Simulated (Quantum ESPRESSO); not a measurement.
# Infrared lines of AlN

AlN in the cubic space group F4̄3m, with a = 4.407 Å. Zone-centre modes computed with PBE in Quantum ESPRESSO, at the computed lattice constants. Each line is drawn with a width of 10 cm⁻¹, chosen for the plot; the lines are those of transverse modes, and the longitudinal ones of polar modes lie higher.

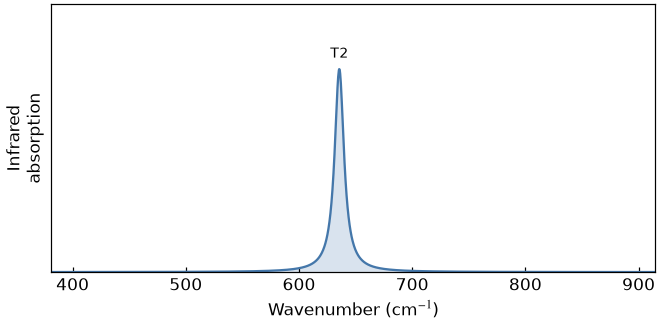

With two atoms in the primitive cell there are 3 optical modes. The two transverse ones lie at 635.6 cm⁻¹; the longitudinal one is lifted by its electric field.

This is not the usual form of AlN, which has the space group P6₃mc.

Measured cost of this study's runs, whether or not they are used above (PBE, AlN, 2 atoms, k-mesh 8×8×8, cutoff 55 Ry), on shared hosts:

| program | run | hardware | wall time |
| --- | --- | --- | --- |
| Quantum ESPRESSO's pw.x | SCF | 4 MPI ranks of Arm Neoverse V1 | 3.1 s |
| Quantum ESPRESSO's ph.x | phonons by linear response | 4 MPI ranks of Arm Neoverse V1 | 20 s |
| Quantum ESPRESSO's dynmat.x | zone-centre modes, IR and Raman | 1 thread of Arm Neoverse V1 | 0.46 s |

Each time is that of one step. Some steps read the files of earlier runs, which need not all be listed here.

[This study's Quantum ESPRESSO runs used version 7.5.]
